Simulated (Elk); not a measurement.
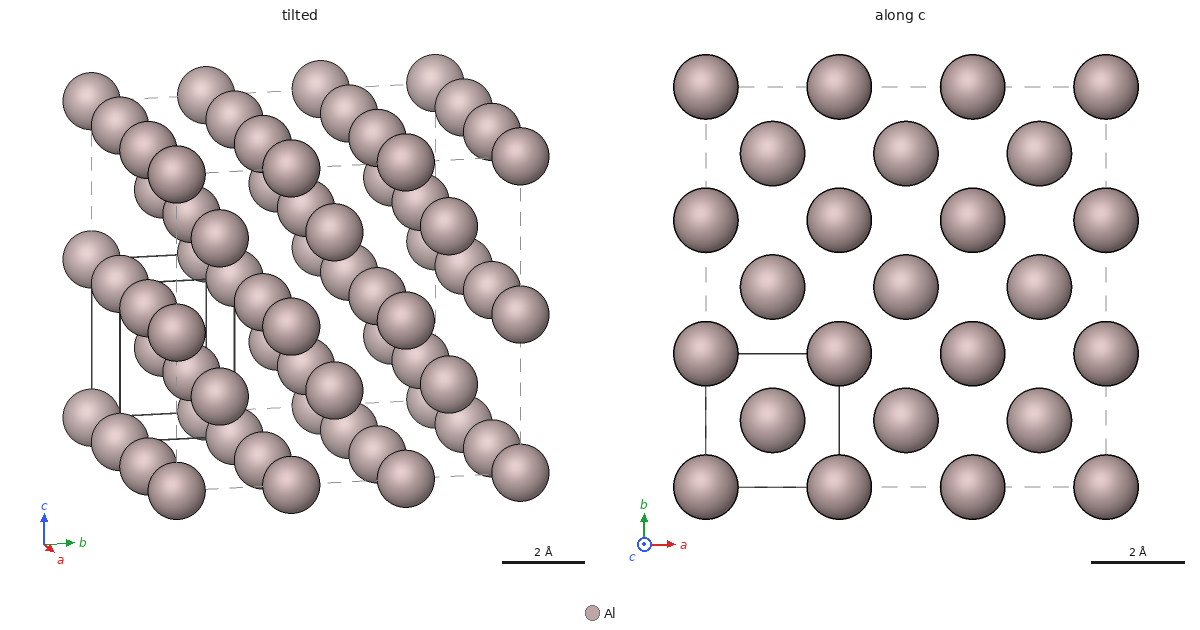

A spheres-only rendering, viewed slightly off an axis and along the c axis. The structure is repeated 3×3×2 times; solid lines mark one conventional unit cell. Cell: a = 2.891 Å, b = 2.891 Å, c = 3.967 Å, α = 90.00°, β = 90.00°, γ = 90.00°.

Give a description of the structure.

- The element is aluminium.
- Its lattice is body-centred tetragonal, its space group I4/mmm (No. 139).
- The cell holds two atoms.
- The neighbours of Al are twelve Al in a cuboctahedral arrangement at about 2.8 Å.

Its origin is a structure as deposited in the Crystallography Open Database. The cell was then strained or its atoms displaced on purpose. A calculation with Elk used it as input.

Time and hardware: the Elk run behind this took 23 s on one thread (processor not recorded).
